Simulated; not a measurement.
# Mg_Cs in CsBr: formation energy and charge states

Mg on a Cs site (Mg_Cs) in CsBr (Pm3̄m), in a supercell of 64 atoms. The energies are PBE results of an electronic-structure code. Formation energies are given with chemical potentials of the pure elements. For Cs that is the Cs-rich limit. Other conditions shift all charge states alike, by an amount that depends on the compounds of Mg too. Each straight piece belongs to one charge state, whose charge is the slope; dots mark the transition levels.

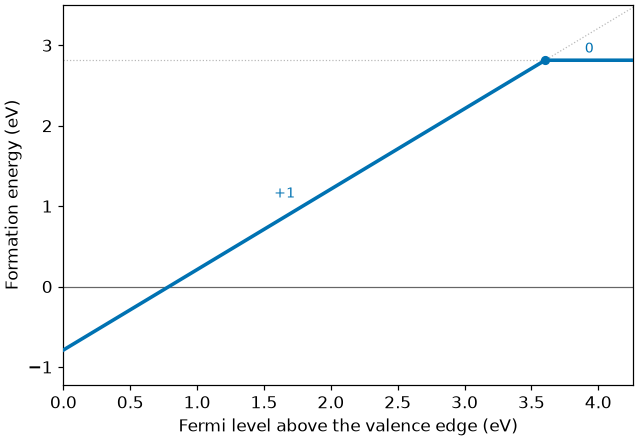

From the valence edge to the conduction edge the lowest charge state goes +1 → 0. The transition level is ε(+1/0) = 3.60 eV above the valence edge. The formation energy is negative below about 0.8 eV; the crystal would take up the defect until the Fermi level leaves that range.

| charge state | formation energy at the valence edge (eV) | at the conduction edge (eV) |
| --- | --- | --- |
| +1 | −0.79 | 3.47 |
| 0 | 2.81 | 2.81 |

Charge states from +1 to 0 were run. Charged states carry corrections for the periodic images and the potential's zero, of up to 0.03 eV. The gap of 4.26 eV is that of PBE, which is as a rule too small; with a hybrid functional levels can move by an eV or more too. The chemical potential of Mg is that of the pure element; where a compound with the host's elements holds it more firmly, the true limit is lower, which raises all these energies alike and leaves the levels alone.

Unless a measurement is named, the values are calculated.

Measured cost of this study's runs, whether or not they are used above, all on 4 threads of Arm Neoverse V1, shared host:

| run | level | formula | atoms | charge | k-mesh | cutoff | runs | wall time |
| --- | --- | --- | --- | --- | --- | --- | --- | --- |
| SCF | PBE | CsBr | 2 | 0 | 6×6×6 | 420 eV | 1 | 1 s |
| SCF | PBE | CsBr | 64 | 0 | 1×1×1 | 420 eV | 1 | 18 s |
| SCF | PBE, spin-polarised | Cs31MgBr32 | 64 | 0 | 1×1×1 | 420 eV | 1 | 73 s |
| SCF | PBE | Cs31MgBr32 | 64 | +1 | 1×1×1 | 420 eV | 1 | 31 s |
| SCF and bands | PBE | CsBr | 8 | 0 | 2×2×2 | 420 eV | 3 | 6.8 to 7 s each |
| relaxation of atoms | PBE, spin-polarised | Cs31MgBr32 | 64 | 0 | 1×1×1 | 420 eV | 1 | 8.5 min |
| relaxation of atoms | PBE | Cs31MgBr32 | 64 | +1 | 1×1×1 | 420 eV | 1 | 4.4 min |
| SCF and fields at the nuclei, from a saved state | PBE, spin-polarised | Cs31MgBr32 | 64 | 0 | 1×1×1 | 420 eV | 1 | 3.3 min |
| SCF, from a saved state | PBE | Cs31MgBr32 | 64 | +1 | 1×1×1 | 420 eV | 1 | 77 s |
| place-levels (post-processing) | PBE | Cs31MgBr32 | 64 | 0 | – | – | 1 | 0.16 s |

Each time is that of one step. Some steps read the files of earlier runs, which need not all be listed here.
